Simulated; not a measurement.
# Bands by layer and vacuum level of monolayer T-CdBr2, part 2 of 3

How far below the vacuum do the levels of monolayer T-CdBr2 lie, and where along the normal do they sit?

DFT, PBEsol, plane-wave PAW, default files, scalar-relativistic (the session's first sound run).

So far, gap on the k-mesh (eV): step 2 (relaxing the atoms) 3.31.

### 3. Bands by layer

The main run: bands along the zone's path, the projected DOS and the planar potential.

input.yaml

```yaml
crystal:
  lattice:
    - [4.01849903, 0.0, 0.0]
    - [-2.009249515, 3.480122245, 0.0]
    - [0.0, 0.0, 18.1276609276]
  atoms:
    - { symbol: Br, position: [0.0, 0.0, 0.5841349859] }
    - { symbol: Cd, position: [0.3333333333, 0.6666666667, 0.5] }
    - { symbol: Br, position: [0.6666666667, 0.3333333333, 0.4158650141] }
kpoints:
  mp_grid: { grid: [6, 6, 1] }
scf:
  occupations: { method: fermi_dirac, width: 0.02 }
  n_extra_bands: 8
hamiltonian:
  xc: pbesol
  pseudopotentials: { kind: paw }
output:
  forces: true
  write_potential: true
  volumetric_format: []
  efg: { contact_densities: true }
  dos:
    projected: true
    de: 0.05
    e_range: [-30, 12]
    method: { smearing: { sigma: 0.12, scheme: gaussian } }
  eigenstates:
    kpoints:
      - [0.33333333, 0.33333333, 0.0]
      - [0.31666667, 0.31666667, 0.0]
      - [0.3, 0.3, 0.0]
      - [0.28333333, 0.28333333, 0.0]
      - [0.26666667, 0.26666667, 0.0]
      - [0.25, 0.25, 0.0]
      # [... 40 more points ...]
      - [0.36666667, 0.26666667, 0.0]
      - [0.35, 0.3, 0.0]
    e_range: [-8.0, 6.0]
    unfold:
      supercell_matrix: [[1, 0, 0], [0, 1, 0], [0, 0, 1]]
      layers:
        axis: 3
        edges: [0.193075, 0.435299, 0.456866, 0.543134, 0.564701, 0.806925]
```

The run is started by

```sh
dft run input.yaml --threads 2 --pin off --max-ram 4096MiB --backend cpu --events-out ev --progress --plain --runs-dir out
```

Numbers of over 12 decimals in the logs are rounded to 6 here.

The log of the run:

```text
[...]
Cd: output.efg is read without spin–orbit coupling, which moves field gradients at and beside such atoms by some per cent and up to a factor of two; PAW files take it under magnetization.noncollinear and magnetization.spin_orbit
[...]
Crystal: 3 atoms, lattice volume = 253.513 Å³
Basis set: ecut = 420 eV, 4945 PW (Γ), exchange–correlation on 54×54×250 points (8 copies of the dense FFT grid, shifted against one another)
Bands: 25, of which v1, the nominal top of the filled ones, is band 17 counted from 1 (16 counted from 0)
Symmetry: 12 space group operations
[...]
k-points: 7 of 36
[...]
SCF iter   1: F=—  HF=-13659.563595 eV  |F-HF|=—  |Δ(HF+E_count)|=         —  Δρ=2.17e-3  dr2=1.38e-2  ethr=1.77e-3  ⟨swp⟩=10.7  Hψ=1133  notcnv=0
[...]
SCF iter   6: F=-13659.560045 eV  HF=-13659.560045 eV  |F-HF|=6.09e-8  |Δ(HF+E_count)|=   4.61e-7  Δρ=4.59e-6  dr2=4.31e-8  ethr=2.94e-10  ⟨swp⟩=17.7  Hψ=1506  notcnv=0
SCF 1 converged in 6 iterations: F = -13659.560045 eV  dr2 = 4.31e-8
[...]
NSCF: frozen V_eff on 48 k-points
SCF converged after 6 iterations
Free energy (F): -13659.560045 eV
[...]
Internal energy: -13659.560045 eV  (E = F + TS)
E sigma→0 (E₀):  -13659.560045 eV
Fermi energy:    -1.738142 eV
[...]
--- Forces (eV/Å), atoms counted from 1 ---
  atom   1  Br     0.00000000     0.00000000     0.01996072
  atom   2  Cd     0.00000000     0.00000000     0.00000000
  atom   3  Br     0.00000000    -0.00000000    -0.01996072
  max |Σ_I F_I| component: 0.00e0 eV/Å
--- PAW observables at the nuclei: V_zz in 10²¹ V/m², potentials from the cell's mean, atoms counted from 1 ---
  atom   1  Br V_zz =    -6.896043   η = 0.0000   by run symmetry: allowed
            electrostatic potential = -4898.761406 V   contact ρ = 292716.687437 e/Å³
  atom   2  Cd V_zz =    +1.460538   η = 0.0000   by run symmetry: allowed
            electrostatic potential = -7694.152472 V   contact ρ = 1034350.209046 e/Å³
  atom   3  Br V_zz =    -6.896043   η = 0.0000   by run symmetry: allowed
            electrostatic potential = -4898.761406 V   contact ρ = 292716.687437 e/Å³
--- Band table (eV; the first three rows and the last of 7) ---
  k-point 0: bands = [... 13 lower, -3.8538, -3.8538, -3.4118, -3.4118, -0.1003, 1.8236, 3.5899, 3.6499, ... 4 higher]
  k-point 1: bands = [... 13 lower, -4.1236, -4.0042, -3.9188, -3.4220, 0.5770, 2.6278, 3.5276, 3.9082, ... 4 higher]
  k-point 2: bands = [... 13 lower, -4.6282, -4.5949, -3.7167, -3.4697, 0.7257, 2.7311, 4.4705, 4.6600, ... 4 higher]
  k-point 6: bands = [... 13 lower, -5.5900, -5.2197, -3.7560, -3.7560, 1.1193, 4.2310, 4.2310, 5.5906, ... 4 higher]
```

Wall time 10 s (2 threads of Arm Neoverse V1, shared host); peak memory 0.5 GiB; 20 s of CPU time.

This step gave:

```
free energy                                    : -13659.5600 eV
zero of energy                                 : valence-band maximum
share of occupied states in no projected shell : 0.0078 of the occupied states in the window
```

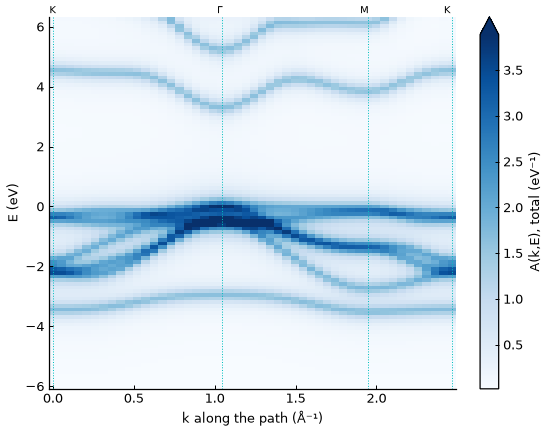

A(k,E), total over k along the path and E. Zero: valence-band maximum.

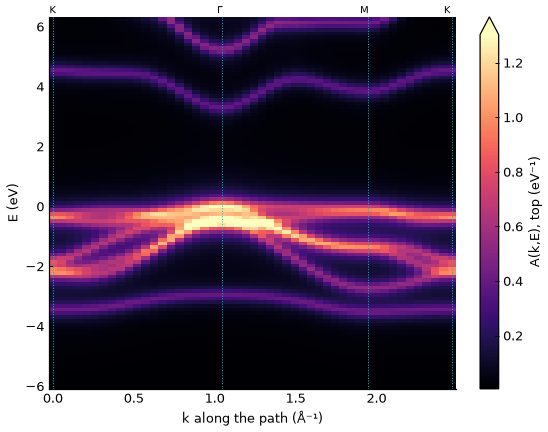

A(k,E), top over k along the path and E. Zero: valence-band maximum.

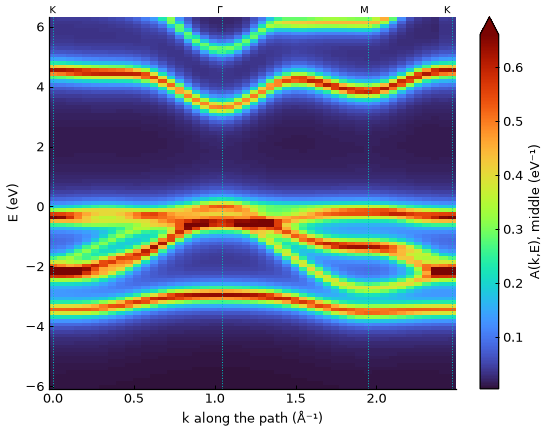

A(k,E), middle over k along the path and E. Zero: valence-band maximum.

Peaks of A(k,E) at the labelled points: for each region the eleven nearest the zero at most, each over 6 % of that point's highest, and the highest may be left out; weight and spread sum the levels within three half widths or 0.3 eV, so near peaks share levels. Peaks of the spectral function, the first 40 of 46 rows:

| point | weight on | E (eV) | A (1/eV) | weight near the peak | rms spread of levels (eV) |
| --- | --- | --- | --- | --- | --- |
| K | total | -3.45 | 1.707 | 1 | 0 |
| K | total | -2.17 | 3.629 | 3 | 0.175 |
| K | total | -0.35 | 3.261 | 2 | 0 |
| K | total | 4.53 | 1.615 | 1 | 0 |
| K | top | -3.45 | 0.419 | 0.242 | 0 |
| K | top | -2.17 | 1.05 | 0.926 | 0.181 |
| K | top | -1.85 | 0.822 | 0.926 | 0.181 |
| K | top | -0.35 | 1.019 | 0.625 | 0 |
| K | top | 4.53 | 0.392 | 0.243 | 0 |
| K | middle | -3.45 | 0.521 | 0.31 | 0 |
| K | middle | -2.17 | 0.926 | 0.632 | 0.123 |
| K | middle | -0.35 | 0.684 | 0.419 | 0 |
| K | middle | 4.53 | 0.627 | 0.389 | 0 |
| Γ | total | -2.95 | 1.638 | 1 | 0 |
| Γ | total | -0.47 | 4.587 | 5 | 0.257 |
| Γ | total | -0.03 | 3.901 | 4 | 0.221 |
| Γ | total | 3.31 | 1.644 | 1 | 0 |
| Γ | total | 5.23 | 1.659 | 1 | 0 |
| Γ | top | -2.95 | 0.385 | 0.232 | 0 |
| Γ | top | -0.45 | 1.588 | 1.717 | 0.254 |
| Γ | top | -0.03 | 1.366 | 1.424 | 0.221 |
| Γ | top | 3.31 | 0.385 | 0.232 | 0 |
| Γ | top | 5.23 | 0.497 | 0.3 | 0 |
| Γ | middle | -2.95 | 0.64 | 0.399 | 0 |
| Γ | middle | -0.53 | 0.589 | 0.688 | 0.278 |
| Γ | middle | -0.01 | 0.535 | 0.469 | 0.217 |
| Γ | middle | 3.31 | 0.498 | 0.308 | 0 |
| Γ | middle | 5.23 | 0.297 | 0.181 | 0 |
| M | total | -3.51 | 1.727 | 1 | 0 |
| M | total | -2.73 | 1.775 | 1 | 0 |
| M | total | -1.35 | 3.154 | 2 | 0.046 |
| M | total | -0.15 | 2.952 | 2 | 0.069 |
| M | total | 3.85 | 1.617 | 1 | 0 |
| M | total | 6.13 | 1.61 | 1 | 0 |
| M | top | -3.51 | 0.426 | 0.241 | 0 |
| M | top | -2.73 | 0.536 | 0.305 | 0 |
| M | top | -1.35 | 0.983 | 0.624 | 0.046 |
| M | top | -0.15 | 0.958 | 0.649 | 0.068 |
| M | top | 3.85 | 0.379 | 0.234 | 0 |
| M | top | 6.13 | 0.425 | 0.264 | 0 |

The DOS has structure finer than the step of the table below, so its rows give means over 1 eV, whole bins alone (the curve runs from -15.5 to 8.75 eV). Peaks (eV: height): total -13.2: 12.8, -6.6: 25.2, -1.3: 6.66, -0.4: 8.01; Br 4p -2.5: 2.92, -1.8: 4.57, -1.3: 6.40, -0.4: 7.64; Cd 4d -6.6: 24.5; Cd 5s -13.6: 0.311, -3.5: 1.43, 4.3: 2.19; Br 4s -13.2: 12.3.

* holds the states left over by the projection beside any projected weight of its own. Table of DOS by E, zero at the valence-band maximum; means over each step; values in states/eV/cell:

| E (eV) | total | Br 4p | Cd 4d | Cd 5s | Br 4s | Cd 5p* |
| --- | --- | --- | --- | --- | --- | --- |
| -14 | 0.338 | 0.00197 | 4.0e-4 | 0.0545 | 0.281 | 4.1e-5 |
| -13 | 3.66 | 0.0130 | 0.0645 | 0.0970 | 3.48 | 6.5e-4 |
| -12 | 0 | 0 | 0 | 0 | 0 | 0 |
| -11 | 0 | 0 | 0 | 0 | 0 | 0 |
| -10 | 0 | 0 | 0 | 0 | 0 | 0 |
| -9 | 0 | 0 | 0 | 0 | 0 | 0 |
| -8 | 0 | 0 | 0 | 0 | 0 | 0 |
| -7 | 7.08 | 0.235 | 6.79 | 0.00634 | 0.0382 | 0.00662 |
| -6 | 2.92 | 0.0460 | 2.85 | 0.00206 | 0.0232 | 0.00154 |
| -5 | 0 | 0 | 0 | 0 | 0 | 0 |
| -4 | 0.337 | 0.212 | 0.00934 | 0.108 | 0.00550 | 0.00175 |
| -3 | 2.04 | 1.41 | 0.0399 | 0.483 | 0.0804 | 0.0231 |
| -2 | 2.42 | 2.29 | 0.0394 | 0.00530 | 0.00518 | 0.0830 |
| -1 | 3.44 | 3.31 | 0.0451 | 0.00538 | 0.00466 | 0.0784 |
| 0 | 3.76 | 3.59 | 0.152 | 0.00120 | 0.00120 | 0.0158 |
| 1 | 0 | 0 | 0 | 0 | 0 | 0 |
| 2 | 0 | 0 | 0 | 0 | 0 | 0 |
| 3 | 0.0532 | 0.0146 | 8.5e-5 | 0.0299 | 0.00645 | 0.00207 |
| 4 | 1.78 | 0.591 | 0.00128 | 0.997 | 0.0586 | 0.129 |
| 5 | 0.226 | 0.0596 | 6.4e-5 | 0.0979 | 0.00380 | 0.0643 |
| 6 | 0.834 | 0.0165 | 9.9e-5 | 0.0130 | 0.00204 | 0.802 |
| 7 | 2.14 | 0.0403 | 3.6e-4 | 0.0145 | 0.00195 | 2.08 |
| 8 | 3.64 | 0.0509 | 4.0e-4 | 0.00349 | 8.2e-4 | 3.58 |

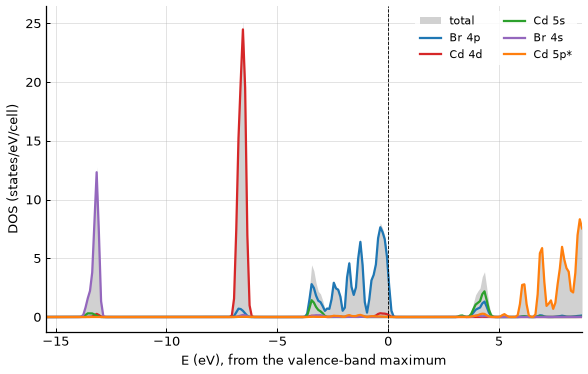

DOS against E.

This run's widths, added to any smearing of the DOS itself: Gaussian 0.45 eV, Lorentzian 0.05 eV. Table of intensity by binding energy, zero at the valence-band maximum; values in % of the maximum within 13 eV:

| binding energy (eV) | 60 eV | 1486.7 eV | 5414.7 eV | 5950 eV |
| --- | --- | --- | --- | --- |
| 0 | 1.60 | 10.3 | 20.3 | 21.4 |
| 2 | 0.567 | 5.47 | 11.3 | 11.9 |
| 4 | 0.128 | 0.422 | 0.984 | 1.07 |
| 6 | 7.75 | 7.74 | 7.77 | 7.77 |
| 8 | 0.299 | 0.309 | 0.334 | 0.339 |
| 10 | 0.0484 | 0.0624 | 0.114 | 0.124 |
| 12 | 0.0324 | 0.122 | 0.504 | 0.575 |
| 14 | 0.0976 | 0.740 | 3.54 | 4.06 |

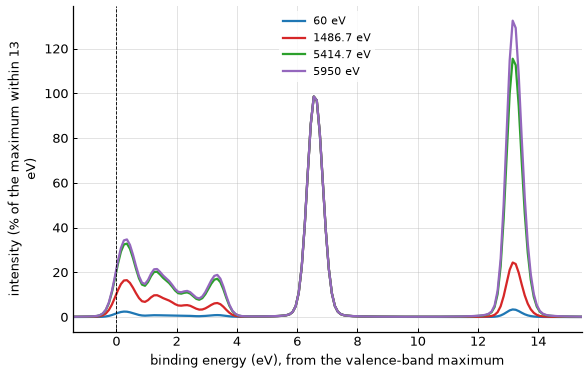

Intensity against binding energy.

Maxima picked by a test of local sharpness, so broad peaks and shoulders can be missing; peaks within 0.45 eV of a curve's cut are left out. Valence peaks, by row:

| photon energy (eV) | binding energy (eV) | height (% of the maximum within 13 eV) | main shell | its share (%) |
| --- | --- | --- | --- | --- |
| 60 | 6.576 | 100 | Cd 4d | 99.9 |
| 1487 | 13.18 | 24.71 | Br 4s | 96.07 |
| 1487 | 6.576 | 100 | Cd 4d | 98.54 |
| 1487 | 3.326 | 6.3 | Br 4p | 70.46 |
| 1487 | 1.326 | 9.843 | Br 4p | 96.39 |
| 1487 | 0.3263 | 16.62 | Br 4p | 90.39 |
| 5415 | 13.18 | 117.2 | Br 4s | 98.48 |
| 5415 | 6.576 | 100 | Cd 4d | 95.79 |
| 5415 | 3.326 | 17.23 | Br 4p | 53.9 |
| 5415 | 2.326 | 11.05 | Br 4p | 94.74 |
| 5415 | 1.326 | 20.44 | Br 4p | 97.09 |
| 5415 | 0.3263 | 33.09 | Br 4p | 95 |
| 5950 | 13.18 | 134.4 | Br 4s | 98.56 |
| 5950 | 6.576 | 100 | Cd 4d | 95.36 |
| 5950 | 3.326 | 18.98 | Br 4p | 51.85 |
| 5950 | 2.326 | 11.71 | Br 4p | 94.67 |
| 5950 | 1.326 | 21.66 | Br 4p | 97.06 |
| 5950 | 0.3263 | 34.97 | Br 4p | 95.23 |

From the valence-band maximum. Table of planar mean, electrostatic potential by z:

| z (Å) | planar mean, electrostatic potential (eV) |
| --- | --- |
| 0 | 7.26 |
| 2 | 7.26 |
| 4 | 7.26 |
| 6 | 6.95 |
| 8 | -3.61 |
| 10 | -2.38 |
| 12 | 6.80 |
| 14 | 7.26 |
| 16 | 7.26 |

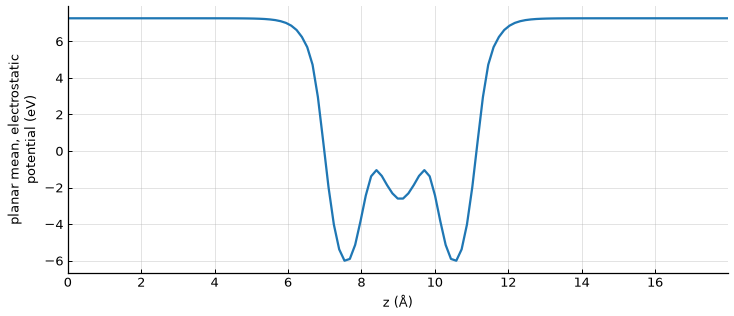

Planar mean, electrostatic potential against z.

The intensity has structure finer than the step of the table below, so its rows give means over 2 eV, whole bins alone (the curve runs from -15.5 to 1.45 eV). Peaks (eV: height): Br K-beta valence -0.9: 100.0; Br K-beta valence, E along x -1.1: 98.0; Br K-beta valence, E along y -1.1: 98.0; Br K-beta valence, E along z -0.7: 106; Br L3-N1 -13.3: 99.6.

Shapes are the site's partial DOS without matrix elements, which overweights lines from ligand s bands. Intensity against emission energy less the core level's binding energy, zero at the valence-band maximum; means over each step; values in % of the unpolarised maximum:

| emission energy less the core level's binding energy (eV) | Br K-beta valence | Br K-beta valence, E along x | Br K-beta valence, E along y | Br K-beta valence, E along z | Br L3-N1 |
| --- | --- | --- | --- | --- | --- |
| -14 | 1.67 | 1.61 | 1.61 | 1.79 | 50.8 |
| -12 | 2.33 | 2.30 | 2.30 | 2.38 | 32.0 |
| -10 | 3.62 | 3.68 | 3.68 | 3.51 | 3.72 |
| -8 | 7.30 | 7.54 | 7.54 | 6.81 | 1.72 |
| -6 | 14.5 | 15.0 | 15.0 | 13.6 | 1.76 |
| -4 | 37.4 | 38.6 | 38.6 | 35.0 | 1.66 |
| -2 | 82.7 | 83.9 | 83.9 | 80.5 | 1.22 |
| 0 | 79.1 | 75.6 | 75.6 | 86.1 | 0.379 |

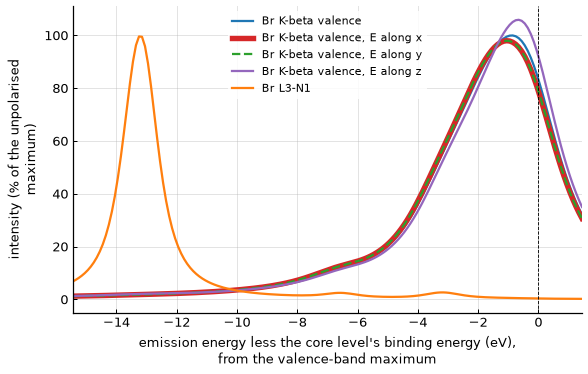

Intensity, plotted against emission energy less the core level's binding energy.

Shapes are the site's partial DOS without matrix elements, which overweights lines from ligand s bands. Emission peaks, by row:

| line | energy (eV) | height (%) |
| --- | --- | --- |
| Br K-beta valence | -0.8763 | 100 |
| Br K-beta valence, E along x | -1.026 | 97.99 |
| Br K-beta valence, E along y | -1.026 | 97.99 |
| Br K-beta valence, E along z | -0.6764 | 105.9 |
| Br L3-N1 | -13.23 | 100 |

Recipe: projected DOS times atomic cross section and asymmetry factor (linear light, 30° from the polarisation), occupied states only, Fermi edge at 20 K, a Lorentzian width of 0.05 eV growing by 0 eV per eV of binding energy, and a resolution of 0.45 eV. Each atom is damped by exp[−depth/(λ cos θ)], θ = 30° from the normal, λ from the universal curve. Curves are cut 10 eV under the photon energy, above any shell that the free atom's threshold puts out of reach, or at the lower edge of the window: 15.5 eV at 60 eV, 15.5 eV at 1486.7 eV, 15.5 eV at 5414.7 eV and 15.5 eV at 5950 eV. A star in tables and legends marks shells that hold the states left over by the projection (0.8 % of the filled ones), a stand-in for orbitals that the files don't project on. Matrix elements of the solid and inelastic losses aren't modelled, nor non-dipole terms, which matter above 3 keV.

Share of each shell in the spectrum's area (%), by photon energy:

| shell | 60 eV | 1486.7 eV | 5414.7 eV | 5950 eV |
| --- | --- | --- | --- | --- |
| Br 4s | 2.5 | 14.3 | 37.7 | 40.2 |
| Br 4p | 2.2 | 25.1 | 28.4 | 28.0 |
| Cd 5s | 0.1 | 0.8 | 2.4 | 2.6 |
| Cd 4d | 95.2 | 59.7 | 31.4 | 29.1 |

Regions along c: top from 10.2 to 14.6 Å, middle from 8.3 to 9.8 Å.

States with weight above 0.08 nearest the zero at K of the zone, within the window kept, -3.5 to 6.3 eV (levels that the program groups as degenerate share a row):

| E (eV) | weight, total | weight, top | weight, middle |
| --- | --- | --- | --- |
| -3.44 | 1.00 | 0.24 | 0.31 |
| -2.18 | 2.00 | 0.56 | 0.55 |
| -1.81 | 1.00 | 0.36 | 0.08 |
| -0.34 | 2.00 | 0.62 | 0.42 |
| 4.53 | 1.00 | 0.24 | 0.39 |

States with weight above 0.08 nearest the zero at Γ of the zone, within the window kept, -3.5 to 6.3 eV (levels that the program groups as degenerate share a row):

| E (eV) | weight, total | weight, top | weight, middle |
| --- | --- | --- | --- |
| -2.96 | 1.00 | 0.23 | 0.40 |
| -0.63 | 1.00 | 0.29 | 0.22 |
| -0.44 | 2.00 | 0.72 | 0.19 |
| 0.00 | 2.00 | 0.70 | 0.28 |
| 3.31 | 1.00 | 0.23 | 0.31 |
| 5.24 | 1.00 | 0.30 | 0.18 |

States with weight above 0.08 nearest the zero at M of the zone, within the window kept, -3.5 to 6.3 eV (levels that the program groups as degenerate share a row):

| E (eV) | weight, total | weight, top | weight, middle |
| --- | --- | --- | --- |
| -3.52 | 1.00 | 0.24 | 0.33 |
| -2.73 | 1.00 | 0.30 | 0.21 |
| -1.40 | 1.00 | 0.32 | 0.17 |
| -1.31 | 1.00 | 0.30 | 0.23 |
| -0.22 | 1.00 | 0.28 | 0.26 |
| -0.09 | 1.00 | 0.37 | 0.11 |
| 3.85 | 1.00 | 0.23 | 0.38 |
| 6.13 | 1.00 | 0.26 | 0.28 |

The largest force component on a free atom is 0.020 eV/Å, so the atoms are at rest for these settings too.

(Continued in part 3 of 3.)

[Logs are printed without paths, hosts, clocks, repeated set-up lines and the standing remarks that a program may print on its own settings, such as how far it seeks lower states.]

[Hosts, paths, dates, database ids (printed as entryN), source tags and the programs' standing remarks are cut or masked in the printed files.]

[Maps of the electrostatic potential energy from the program leave out the sawtooth potential of an applied field or a dipole correction, so their vacuum need not be flat; work functions include it.]
